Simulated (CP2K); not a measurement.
## Electronic structure of Ni in real space

Input

```
&GLOBAL
  PROJECT ni_scf
  RUN_TYPE ENERGY_FORCE
  PRINT_LEVEL LOW
&END GLOBAL
&FORCE_EVAL
  METHOD QS
  STRESS_TENSOR ANALYTICAL
  &DFT
    BASIS_SET_FILE_NAME BASIS_MOLOPT_UCL
    POTENTIAL_FILE_NAME GTH_POTENTIALS
    UKS T
    MULTIPLICITY 3
    &MGRID
      CUTOFF 600
      REL_CUTOFF 60
      NGRIDS 5
    &END MGRID
    &QS
      METHOD GPW
      EPS_DEFAULT 1.0E-10
    &END QS
    &KPOINTS
      SCHEME MONKHORST-PACK 13 13 13
      GAMMA_CENTERED T
      SYMMETRY T
      SYMMETRY_BACKEND SPGLIB
    &END KPOINTS
    &SCF
      SCF_GUESS ATOMIC
      EPS_SCF 1.0E-6
      MAX_SCF 150
      ADDED_MOS 11 13
      CHOLESKY OFF
      EPS_EIGVAL 1.0E-7
      &DIAGONALIZATION ON
        ALGORITHM STANDARD
      &END DIAGONALIZATION
      &MIXING ON
        METHOD PULAY_MIXING
        ALPHA 0.4
        BETA 1.5
        NBUFFER 6
      &END MIXING
      &SMEAR ON
        METHOD GAUSSIAN
        SIGMA [eV] 0.016
      &END SMEAR
    &END SCF
    &XC
      &XC_FUNCTIONAL PBE
      &END XC_FUNCTIONAL
    &END XC
    &PRINT
      &KPOINTS ON
      &END KPOINTS
      &MULLIKEN ON
      &END MULLIKEN
      &MO ON
        ENERGIES T
        OCCUPATION_NUMBERS T
        &EACH
          QS_SCF 0
        &END EACH
        ADD_LAST NUMERIC
      &END MO
      &E_DENSITY_CUBE ON
        STRIDE 2
      &END E_DENSITY_CUBE
      &V_HARTREE_CUBE ON
        STRIDE 2
      &END V_HARTREE_CUBE
      &ELF_CUBE ON
        STRIDE 2
      &END ELF_CUBE
    &END PRINT
  &END DFT
  &SUBSYS
    &CELL
      ABC 2.4572992075 2.4572992075 2.4572992075
      ALPHA_BETA_GAMMA 59.9999999996 60.0000000007 60.0000000011
      PERIODIC XYZ
    &END CELL
    &COORD
      SCALED
      Ni  0.0000000000 0.0000000000 0.0000000000
    &END COORD
    &KIND Ni
      BASIS_SET TZVP-MOLOPT-SR-GTH-q18
      POTENTIAL GTH-PBE-q18
      MAGNETIZATION 1.0
    &END KIND
    &PRINT
      &ATOMIC_COORDINATES ON
      &END ATOMIC_COORDINATES
      &CELL ON
      &END CELL
    &END PRINT
  &END SUBSYS
  &PRINT
    &FORCES ON
    &END FORCES
    &STRESS_TENSOR ON
    &END STRESS_TENSOR
  &END PRINT
&END FORCE_EVAL
```

Run with:

```sh
OMP_NUM_THREADS=1 cp2k.psmp -i ni_scf.inp -o ni_scf.out
```

Below, planes, directions and counts refer to the conventional cell (a = 3.48 Å, b = 3.48 Å, c = 3.48 Å, α = 90.00°, β = 90.00°, γ = 90.00°).

Space group Fm-3m; a structure from a database of computed crystals, not necessarily the ambient phase; computed pressure about 9 GPa in this cell; spin-polarised.

These are results of Kohn-Sham DFT of a periodic cell, PBE, GTH-PBE with UZH-TZVP basis (short-range sets on d metals) in CP2K 2026.2, not measurements.

In a pseudopotential calculation such maps are meaningful between the atoms, not at the nuclei.

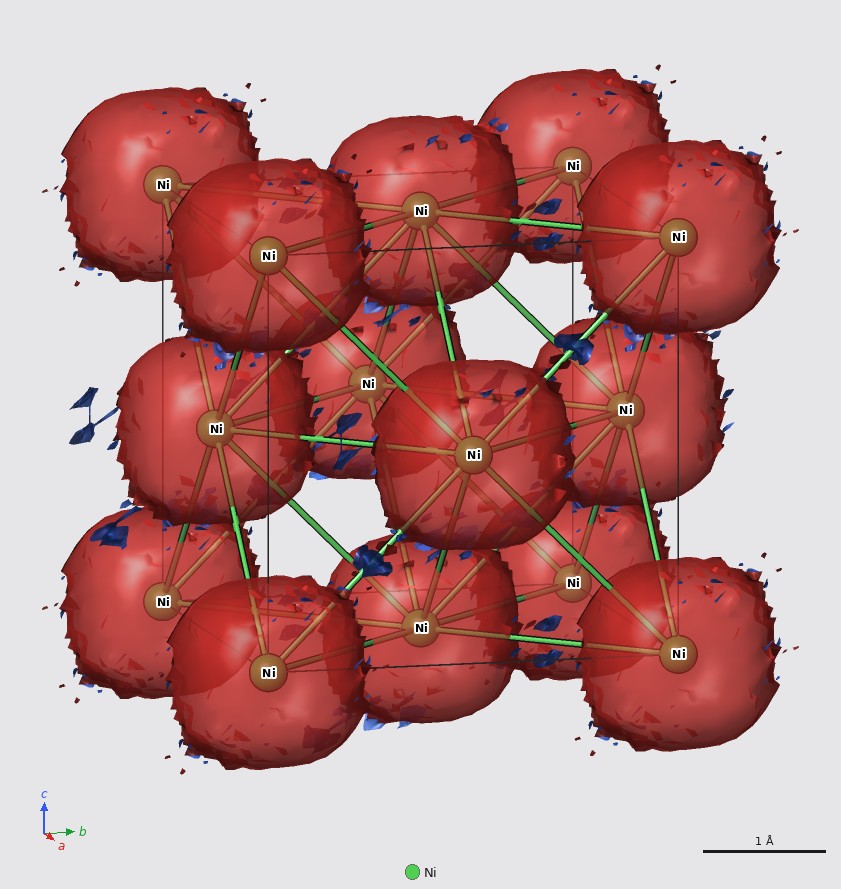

Figure 1. Isosurfaces of the spin density (up minus down) at +0.03 (red) and −0.03 e/Å³ (blue), seen slightly off an axis. Sticks mark near contacts.

Question: Where is the spin, and how is it ordered?

Answer: The spin density sits on Ni: +0.6 μB (×4) in one cell of 4 atoms: parallel moments, as they must be, since the calculation's own cell holds one magnetic site. The cell of the calculation (1 atoms) carries 0.6 μB of net spin moment.

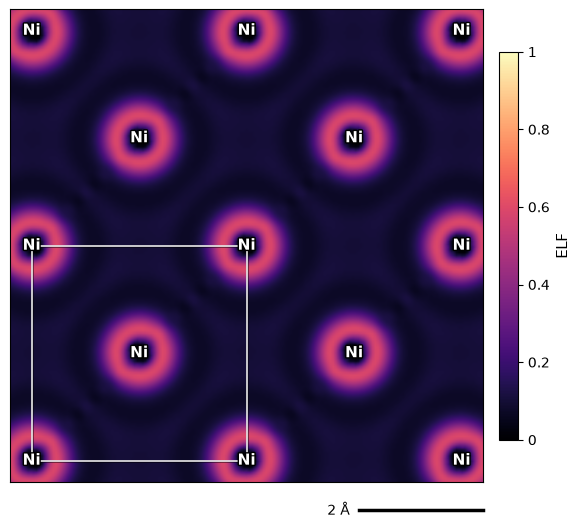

Figure 2. Electron localisation function of the up spins on the (001) plane of the conventional cell.

Question: What do the fields say about this system?

Answer:
- The section cuts through Ni sites.
- Ni–Ni (2.46 Å): the ELF is about 0.10 at the midpoint.
- The features right at Ni lie inside the core regions, where the map follows smoothed inner orbitals and isn't to be read closely.

Cost: the PBE single point behind this took 4.2 min on one thread of Arm Neoverse V1. The host was shared with other jobs, which can slow a run.
